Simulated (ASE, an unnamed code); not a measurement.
# Molecular dynamics of H6C5N3ClO (Pnma) (128 atoms), part 2 of 3

Wanted: a short trajectory of H6C5N3ClO (Pnma) (128 atoms) with its pair distributions.

unnamed code; Kohn-Sham DFT, PBE+D3(BJ), PAW (set soft_2), plane waves.

The cell: 48 H, 40 C, 24 N, 8 Cl and 8 O. The Brillouin zone is sampled at Γ only, in a cell whose shortest periodic width is 8 Å.

So far. Step 2 (Single point at the start): The r.m.s. force component of 0.50 eV/Å sets the starting point.

## (3) Dynamics started at 600 K

A Nosé–Hoover thermostat steers the temperature while disturbing the dynamics little. The time step is 0.5 fs, short enough for the stretching of bonds to hydrogen.

The input, input.yaml:

```yaml
crystal:
  lattice:
    - [7.6358, 0.0, 0.0]
    - [0.0, 13.1342, 0.0]
    - [0.0, 0.0, 13.746]
  atoms:
    [... the 128 atom lines of step 2 ...]
kpoints:
  mp_grid: { grid: [1, 1, 1] }
hamiltonian:
  xc: pbe
  dispersion: d3bj
scf:
  occupations: { method: fixed }
output:
  forces: true
md:
  timestep: 0.5
  n_steps: 362
  ensemble: nvt_nose_hoover
  temperature: 600
  initial_velocities: maxwell_boltzmann
  seed: 445
```

Command:

```sh
dft run input.yaml --threads 4 --pin off --max-ram 8192MiB --backend cpu --events-out ev --progress --plain --runs-dir out
```

Numbers of over 12 decimals in the logs are rounded to 6 here.

Log:

```text
Warning: md: disabling space-group detection — thermal motion breaks the input geometry's symmetry, so no spatial operation reduces the k-mesh or symmetrises the density; time reversal is kept, so that k and −k are solved as one point where they differ and the mesh holds both, and exact exchange and, on two spinor components, a DFT+U term hold to it where the run has them: [...]
[...]
Crystal: 128 atoms, lattice volume = 1378.588 Å³
Basis set: ecut = 420 eV, 26943 PW (Γ), exchange–correlation on 108×180×192 points (8 copies of the dense FFT grid, shifted against one another)
Bands: 344, of which v1, the nominal top of the filled ones, is band 216 counted from 1 (215 counted from 0)
Symmetry: 1 space group operations
k-points: 1
[...]
SCF iter   1: F=—  HF=-33199.986862 eV  |F-HF|=—  |Δ(HF+E_count)|=         —  Δρ=5.79e-3  dr2=4.77e-1  ethr=1.77e-3  ⟨swp⟩=5.0  Hψ=1101  notcnv=0  defer=126
[...]
SCF iter   9: F=-33199.874040 eV  HF=-33199.874040 eV  |F-HF|=5.41e-8  |Δ(HF+E_count)|=   6.31e-7  Δρ=2.33e-6  dr2=8.43e-8  ethr=2.31e-11  ⟨swp⟩=4.0  Hψ=884  notcnv=0
SCF 1 converged in 9 iterations: F = -33199.874040 eV  dr2 = 8.43e-8
[...]
md step     0: t =     0.00 fs  T =   600.0 K  F+E_penalty+E_count = -33199.87404022 eV  E_kin = 9.849612 eV  conserved = -33190.02442830 eV  (9 SCF iters)
[... from here on, the SCF cycles and remarks between the steps are left out ...]
md step     1: t =     0.50 fs  T =   591.3 K  F+E_penalty+E_count = -33199.73065399 eV  E_kin = 9.707373 eV  conserved = -33190.02328178 eV  (8 SCF iters, 3 dispersion substeps)
md step     2: t =     1.00 fs  T =   570.3 K  F+E_penalty+E_count = -33199.38076525 eV  E_kin = 9.361321 eV  conserved = -33190.01945403 eV  (8 SCF iters, 3 dispersion substeps)
md step     3: t =     1.50 fs  T =   540.3 K  F+E_penalty+E_count = -33198.88389056 eV  E_kin = 8.869710 eV  conserved = -33190.01422197 eV  (8 SCF iters, 3 dispersion substeps)
md step     4: t =     2.00 fs  T =   506.4 K  F+E_penalty+E_count = -33198.32153054 eV  E_kin = 8.312370 eV  conserved = -33190.00927502 eV  (8 SCF iters, 3 dispersion substeps)
md step     5: t =     2.50 fs  T =   473.0 K  F+E_penalty+E_count = -33197.77120669 eV  E_kin = 7.765456 eV  conserved = -33190.00599593 eV  (5 SCF iters, 3 dispersion substeps)
md step     6: t =     3.00 fs  T =   443.5 K  F+E_penalty+E_count = -33197.28510121 eV  E_kin = 7.280680 eV  conserved = -33190.00486736 eV  (4 SCF iters, 3 dispersion substeps)
md step     7: t =     3.50 fs  T =   418.9 K  F+E_penalty+E_count = -33196.88213986 eV  E_kin = 6.877444 eV  conserved = -33190.00542401 eV  (4 SCF iters, 3 dispersion substeps)
md step     8: t =     4.00 fs  T =   398.9 K  F+E_penalty+E_count = -33196.55443101 eV  E_kin = 6.548790 eV  conserved = -33190.00673707 eV  (3 SCF iters, 3 dispersion substeps)
md step     9: t =     4.50 fs  T =   382.2 K  F+E_penalty+E_count = -33196.28115926 eV  E_kin = 6.274722 eV  conserved = -33190.00799183 eV  (4 SCF iters, 3 dispersion substeps)
md step    10: t =     5.00 fs  T =   367.6 K  F+E_penalty+E_count = -33196.04143571 eV  E_kin = 6.034784 eV  conserved = -33190.00875828 eV  (8 SCF iters, 3 dispersion substeps)
md step    11: t =     5.50 fs  T =   354.3 K  F+E_penalty+E_count = -33195.82173066 eV  E_kin = 5.815561 eV  conserved = -33190.00892236 eV  (4 SCF iters, 3 dispersion substeps)
md step    12: t =     6.00 fs  T =   342.0 K  F+E_penalty+E_count = -33195.61852623 eV  E_kin = 5.613547 eV  conserved = -33190.00847257 eV  (4 SCF iters, 3 dispersion substeps)
md step    13: t =     6.50 fs  T =   331.1 K  F+E_penalty+E_count = -33195.43897700 eV  E_kin = 5.435931 eV  conserved = -33190.00737492 eV  (4 SCF iters, 3 dispersion substeps)
md step    14: t =     7.00 fs  T =   322.9 K  F+E_penalty+E_count = -33195.30119758 eV  E_kin = 5.300792 eV  conserved = -33190.00566538 eV  (4 SCF iters, 3 dispersion substeps)
md step    15: t =     7.50 fs  T =   318.9 K  F+E_penalty+E_count = -33195.23301270 eV  E_kin = 5.235640 eV  conserved = -33190.00366896 eV  (4 SCF iters, 3 dispersion substeps)
md step    16: t =     8.00 fs  T =   321.1 K  F+E_penalty+E_count = -33195.26614285 eV  E_kin = 5.271462 eV  conserved = -33190.00213384 eV  (3 SCF iters, 3 dispersion substeps)
md step    17: t =     8.50 fs  T =   330.8 K  F+E_penalty+E_count = -33195.42416610 eV  E_kin = 5.430866 eV  conserved = -33190.00205653 eV  (3 SCF iters, 3 dispersion substeps)
md step    18: t =     9.00 fs  T =   348.0 K  F+E_penalty+E_count = -33195.70733992 eV  E_kin = 5.713435 eV  conserved = -33190.00414366 eV  (4 SCF iters, 3 dispersion substeps)
md step    19: t =     9.50 fs  T =   370.7 K  F+E_penalty+E_count = -33196.08228370 eV  E_kin = 6.085960 eV  conserved = -33190.00825562 eV  (4 SCF iters, 3 dispersion substeps)
md step    20: t =    10.00 fs  T =   395.0 K  F+E_penalty+E_count = -33196.48456283 eV  E_kin = 6.485134 eV  conserved = -33190.01328618 eV  (8 SCF iters, 3 dispersion substeps)
[...]
md step   171: t =    85.50 fs  T =   381.2 K  F+E_penalty+E_count = -33195.06732563 eV  E_kin = 6.257264 eV  conserved = -33190.00909271 eV  (4 SCF iters)
md step   172: t =    86.00 fs  T =   379.9 K  F+E_penalty+E_count = -33195.03851239 eV  E_kin = 6.236515 eV  conserved = -33190.00932956 eV  (4 SCF iters)
md step   173: t =    86.50 fs  T =   377.4 K  F+E_penalty+E_count = -33194.98873283 eV  E_kin = 6.195307 eV  conserved = -33190.00898598 eV  (4 SCF iters)
md step   174: t =    87.00 fs  T =   374.0 K  F+E_penalty+E_count = -33194.92416179 eV  E_kin = 6.139611 eV  conserved = -33190.00824542 eV  (4 SCF iters)
md step   175: t =    87.50 fs  T =   370.5 K  F+E_penalty+E_count = -33194.85752023 eV  E_kin = 6.081885 eV  conserved = -33190.00736387 eV  (4 SCF iters)
md step   176: t =    88.00 fs  T =   367.8 K  F+E_penalty+E_count = -33194.80405102 eV  E_kin = 6.037195 eV  conserved = -33190.00652871 eV  (4 SCF iters)
md step   177: t =    88.50 fs  T =   366.7 K  F+E_penalty+E_count = -33194.77824410 eV  E_kin = 6.019933 eV  conserved = -33190.00586871 eV  (4 SCF iters)
md step   178: t =    89.00 fs  T =   368.0 K  F+E_penalty+E_count = -33194.79124648 eV  E_kin = 6.041076 eV  conserved = -33190.00559719 eV  (4 SCF iters)
md step   179: t =    89.50 fs  T =   371.9 K  F+E_penalty+E_count = -33194.84722158 eV  E_kin = 6.104523 eV  conserved = -33190.00603267 eV  (4 SCF iters)
md step   180: t =    90.00 fs  T =   377.8 K  F+E_penalty+E_count = -33194.93861099 eV  E_kin = 6.202577 eV  conserved = -33190.00736192 eV  (8 SCF iters)
md step   181: t =    90.50 fs  T =   384.6 K  F+E_penalty+E_count = -33195.04375989 eV  E_kin = 6.313848 eV  conserved = -33190.00935016 eV  (4 SCF iters)
md step   182: t =    91.00 fs  T =   390.3 K  F+E_penalty+E_count = -33195.13095337 eV  E_kin = 6.407317 eV  conserved = -33190.01129616 eV  (4 SCF iters)
md step   183: t =    91.50 fs  T =   393.1 K  F+E_penalty+E_count = -33195.16936337 eV  E_kin = 6.453013 eV  conserved = -33190.01229733 eV  (4 SCF iters)
md step   184: t =    92.00 fs  T =   392.0 K  F+E_penalty+E_count = -33195.14284314 eV  E_kin = 6.435368 eV  conserved = -33190.01170413 eV  (4 SCF iters)
md step   185: t =    92.50 fs  T =   387.6 K  F+E_penalty+E_count = -33195.05963567 eV  E_kin = 6.362498 eV  conserved = -33190.00956954 eV  (5 SCF iters)
md step   186: t =    93.00 fs  T =   381.6 K  F+E_penalty+E_count = -33194.95129876 eV  E_kin = 6.265033 eV  conserved = -33190.00677374 eV  (4 SCF iters)
md step   187: t =    93.50 fs  T =   376.7 K  F+E_penalty+E_count = -33194.85939131 eV  E_kin = 6.183289 eV  conserved = -33190.00455880 eV  (3 SCF iters)
md step   188: t =    94.00 fs  T =   374.6 K  F+E_penalty+E_count = -33194.81697799 eV  E_kin = 6.149556 eV  conserved = -33190.00374529 eV  (4 SCF iters)
md step   189: t =    94.50 fs  T =   376.2 K  F+E_penalty+E_count = -33194.83609774 eV  E_kin = 6.175930 eV  conserved = -33190.00434679 eV  (4 SCF iters)
md step   190: t =    95.00 fs  T =   380.9 K  F+E_penalty+E_count = -33194.90701888 eV  E_kin = 6.253291 eV  conserved = -33190.00582250 eV  (8 SCF iters)
md step   191: t =    95.50 fs  T =   387.3 K  F+E_penalty+E_count = -33195.00612831 eV  E_kin = 6.358709 eV  conserved = -33190.00753956 eV  (4 SCF iters)
md step   192: t =    96.00 fs  T =   393.8 K  F+E_penalty+E_count = -33195.10582033 eV  E_kin = 6.465081 eV  conserved = -33190.00901028 eV  (3 SCF iters)
[...]
md step   355: t =   177.50 fs  T =   462.2 K  F+E_penalty+E_count = -33194.58386800 eV  E_kin = 7.587386 eV  conserved = -33190.00805057 eV  (4 SCF iters, 3 dispersion substeps)
md step   356: t =   178.00 fs  T =   469.6 K  F+E_penalty+E_count = -33194.69504495 eV  E_kin = 7.708357 eV  conserved = -33190.01109014 eV  (4 SCF iters, 3 dispersion substeps)
md step   357: t =   178.50 fs  T =   471.0 K  F+E_penalty+E_count = -33194.70680436 eV  E_kin = 7.732206 eV  conserved = -33190.01193079 eV  (4 SCF iters, 3 dispersion substeps)
md step   358: t =   179.00 fs  T =   465.9 K  F+E_penalty+E_count = -33194.60749794 eV  E_kin = 7.647747 eV  conserved = -33190.00993747 eV  (4 SCF iters, 3 dispersion substeps)
md step   359: t =   179.50 fs  T =   456.0 K  F+E_penalty+E_count = -33194.42847235 eV  E_kin = 7.485383 eV  conserved = -33190.00590181 eV  (4 SCF iters, 3 dispersion substeps)
md step   360: t =   180.00 fs  T =   445.0 K  F+E_penalty+E_count = -33194.23170383 eV  E_kin = 7.305070 eV  conserved = -33190.00177096 eV  (8 SCF iters, 3 dispersion substeps)
md step   361: t =   180.50 fs  T =   436.7 K  F+E_penalty+E_count = -33194.08053353 eV  E_kin = 7.168278 eV  conserved = -33189.99944624 eV  (5 SCF iters, 3 dispersion substeps)
md step   362: t =   181.00 fs  T =   433.2 K  F+E_penalty+E_count = -33194.01110140 eV  E_kin = 7.110614 eV  conserved = -33189.99956575 eV  (8 SCF iters, 3 dispersion substeps)
SCF converged after 8 iterations
Free energy (F): -33194.011101 eV
[...]
Internal energy: -33194.011101 eV  (E = F + TS)
E sigma→0 (E₀):  -33194.011101 eV
Fermi energy:    0.635668 eV
[...]
--- Forces (eV/Å), atoms counted from 1 ---
  atom   1  H      0.35266344    -0.35514600     0.05757262
  atom   2  H      0.04080197    -0.93159158    -0.18352531
  atom   3  H      0.94480028     0.44822747     1.52003864
  atom   4  H     -0.24627035    -0.58292130     0.68823555
  atom   5  H     -0.44610039    -0.23328838     0.05064036
  atom   6  H     -0.60607805     0.91874967     0.34293802
  atom   7  H     -0.45621619    -0.34060550    -0.33487385
  atom   8  H     -0.06471784    -0.01655592    -0.58217567
  atom   9  H     -0.79145424    -0.24224274     0.29017346
  atom  10  H      2.85594265    -0.87071085    -0.41915306
  atom  11  H     -0.94880469    -1.39430064    -0.60517144
  atom  12  H      0.29886958    -0.08825451     0.04246469
  atom  13  H     -0.44037974    -0.91293246    -0.46609962
  atom  14  H     -1.00438401    -1.46164128    -0.35037459
[...]
atom 127  O     -1.04205919     0.23206444     1.68564117
  atom 128  O     -1.01036812    -1.25804311    -3.16958927
  max |Σ_I F_I| component: 1.61e-4 eV/Å
--- MD trajectory: 362 steps, t = 0.0 → 181.0 fs ---
  final state: T = 433.2 K   F+E_penalty+E_count = -33194.01110140 eV   E_kin = 7.110614 eV
  conserved energy: peak-to-peak 2.592e-2 eV (2.025e-4 eV/atom) over 181.0 fs
```

Wall time 32 min (4 threads of Arm Neoverse V2, shared host); peak memory 1.6 GiB.

The program notes that it switched symmetry off.

Rows from the run:

| time (fs) | T (K) | potential (meV/atom) | conserved (meV/atom) |
| --- | --- | --- | --- |
| 0.0 | 600 | 0.0 | 0.00 |
| 12.0 | 431 | 21.9 | 0.06 |
| 24.0 | 358 | 32.0 | 0.13 |
| 36.0 | 370 | 31.8 | 0.13 |
| 48.5 | 361 | 34.5 | 0.10 |
| 60.5 | 359 | 36.6 | 0.13 |
| 72.5 | 358 | 38.8 | 0.15 |
| 84.5 | 381 | 37.4 | 0.14 |
| 96.5 | 399 | 36.7 | 0.11 |
| 108.5 | 365 | 42.5 | 0.12 |
| 120.5 | 424 | 36.5 | 0.14 |
| 132.5 | 387 | 43.1 | 0.16 |
| 145.0 | 404 | 42.8 | 0.11 |
| 157.0 | 425 | 42.3 | 0.12 |
| 169.0 | 422 | 44.9 | 0.18 |
| 181.0 | 433 | 45.8 | 0.19 |

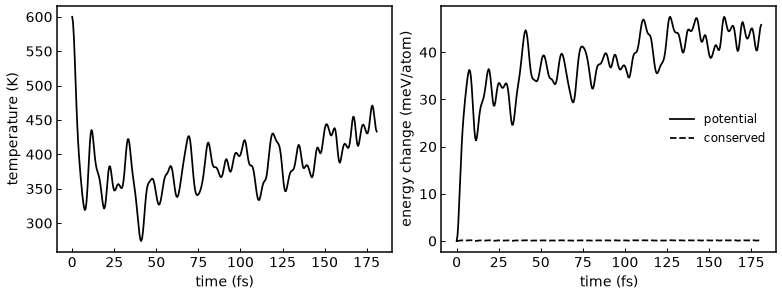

Temperature and energies against time.

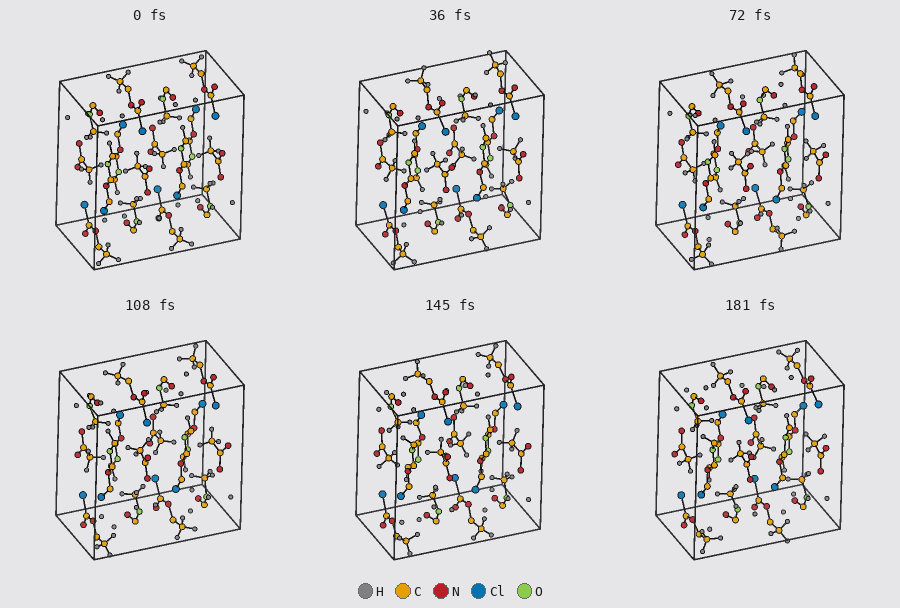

6 frames of the run. Bonds to atoms that aren't drawn are left out.

Mean square displacement from the first frame to the last: H 1.9 Å², C 0.14 Å², N 0.13 Å², Cl 0.26 Å², O 0.17 Å².

Mean square displacement against time lag:

| time lag (fs) | C (Å²) | Cl (Å²) | H (Å²) | N (Å²) | O (Å²) |
| --- | --- | --- | --- | --- | --- |
| 0.5 | 2.1e-5 | 8.2e-6 | 2.3e-4 | 1.8e-5 | 1.6e-5 |
| 11.5 | 0.00792 | 0.00394 | 0.0656 | 0.00705 | 0.00656 |
| 23.0 | 0.0177 | 0.0134 | 0.159 | 0.0166 | 0.0162 |
| 34.0 | 0.0286 | 0.0252 | 0.314 | 0.0262 | 0.0255 |
| 45.5 | 0.0401 | 0.0371 | 0.507 | 0.0368 | 0.0368 |
| 56.5 | 0.0529 | 0.0470 | 0.713 | 0.0473 | 0.0471 |
| 68.0 | 0.0664 | 0.0564 | 0.932 | 0.0586 | 0.0599 |
| 79.0 | 0.0793 | 0.0660 | 1.15 | 0.0731 | 0.0757 |
| 90.5 | 0.0899 | 0.0783 | 1.36 | 0.0891 | 0.0858 |

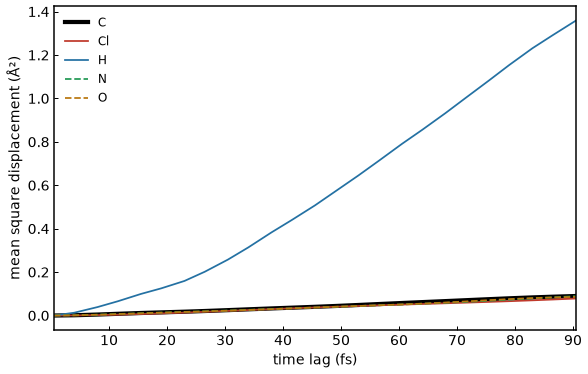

Mean square displacement, plotted against time lag.

The drift taken off is the plain mean over atoms, not the centre of mass, so with hydrogen in the cell the heavy atoms' values at short lags are too large.

Over the second half of 181 fs the temperature averages 402 K with swings of 30 K r.m.s. The conserved energy stays within 0.20 meV/atom, peak to peak. From first frame to last H has the largest mean square displacement, 1.9 Å² at the end; the farthest move is 2.27 Å. The mean temperature of 402 K lies well off the 600 K of the input, so the thermostat hasn't yet brought the run to equilibrium. The run spans 0.18 ps, too short for its means to be equilibrium values.

## (4) Distances and neighbours late in the run

The g(r) is a mean over the second half.

Density 1.54 g/cm³, 10.77 Å³ an atom.

Mean of 14 frames. Pair distribution functions g(r), in bins of 0.2 Å:

| r (Å) | total | H-H | H-C | H-N | H-Cl | H-O | C-C |
| --- | --- | --- | --- | --- | --- | --- | --- |
| 1.00 | 1.45 | 0.00 | 6.20 | 0.00 | 0.00 | 0.00 | 0.00 |
| 1.20 | 1.45 | 0.00 | 5.20 | 0.00 | 0.00 | 0.00 | 0.00 |
| 1.40 | 2.21 | 0.00 | 0.00 | 0.00 | 0.00 | 0.00 | 1.56 |
| 1.60 | 0.28 | 0.71 | 0.00 | 0.00 | 0.00 | 0.00 | 0.92 |
| 1.80 | 1.02 | 6.26 | 0.00 | 0.00 | 0.00 | 0.06 | 0.00 |
| 2.00 | 0.41 | 0.30 | 0.55 | 0.02 | 0.00 | 5.11 | 0.00 |
| 2.20 | 0.85 | 0.32 | 0.96 | 0.16 | 0.00 | 2.87 | 2.92 |
| 2.40 | 0.81 | 0.31 | 0.07 | 0.64 | 0.07 | 0.42 | 1.22 |
| 2.60 | 0.80 | 0.74 | 0.33 | 1.51 | 0.51 | 0.63 | 0.07 |
| 2.80 | 0.60 | 0.68 | 0.35 | 1.29 | 1.72 | 0.91 | 0.00 |
| 3.00 | 0.60 | 0.71 | 0.50 | 1.27 | 2.00 | 0.88 | 0.04 |
| 3.20 | 0.89 | 0.78 | 0.84 | 1.14 | 2.38 | 1.01 | 0.49 |
| 3.40 | 1.03 | 0.77 | 0.93 | 0.82 | 1.91 | 1.05 | 0.64 |
| 3.60 | 1.26 | 0.91 | 1.00 | 0.63 | 1.52 | 0.79 | 1.89 |
| 3.80 | 1.29 | 0.99 | 1.30 | 0.93 | 1.17 | 1.07 | 1.48 |
| 4.00 | 1.21 | 1.13 | 1.43 | 0.99 | 1.03 | 0.96 | 1.72 |
| 4.20 | 1.15 | 1.15 | 1.33 | 1.18 | 0.99 | 0.86 | 1.58 |
| 4.40 | 1.08 | 1.05 | 1.31 | 1.33 | 1.07 | 0.75 | 1.06 |
| 4.60 | 1.12 | 0.91 | 1.29 | 1.51 | 1.05 | 0.86 | 1.25 |
| 4.80 | 1.09 | 0.87 | 1.25 | 1.43 | 1.15 | 0.99 | 0.99 |
| 5.00 | 0.99 | 0.79 | 1.17 | 1.20 | 1.00 | 1.15 | 0.78 |
| 5.20 | 0.86 | 0.91 | 1.04 | 1.23 | 0.62 | 0.83 | 0.60 |
| 5.40 | 0.87 | 0.87 | 0.94 | 1.18 | 0.85 | 0.73 | 0.58 |
| 5.60 | 0.85 | 0.91 | 0.95 | 1.13 | 0.72 | 1.00 | 0.53 |
| 5.80 | 0.84 | 0.87 | 0.96 | 1.15 | 0.85 | 1.04 | 0.49 |
| 6.00 | 0.85 | 0.91 | 0.93 | 1.11 | 1.07 | 0.84 | 0.59 |
| 6.20 | 0.85 | 0.98 | 0.80 | 0.98 | 0.92 | 0.97 | 0.87 |
| 6.40 | 0.95 | 0.99 | 0.87 | 0.87 | 0.77 | 0.99 | 0.94 |

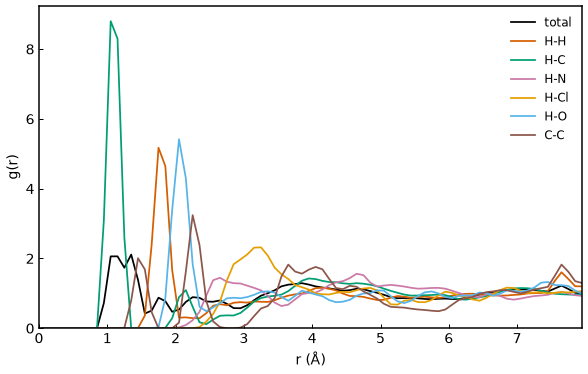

Pair distribution functions, lightly smoothed.

(Part 2 of 3 ends here.)

[Logs are printed without paths, hosts, clocks, repeated set-up lines and the standing remarks that a program may print on its own settings, such as how far it seeks lower states.]

[Hosts, paths, dates, database ids (printed as entryN), source tags and the programs' standing remarks are cut or masked in the printed files.]
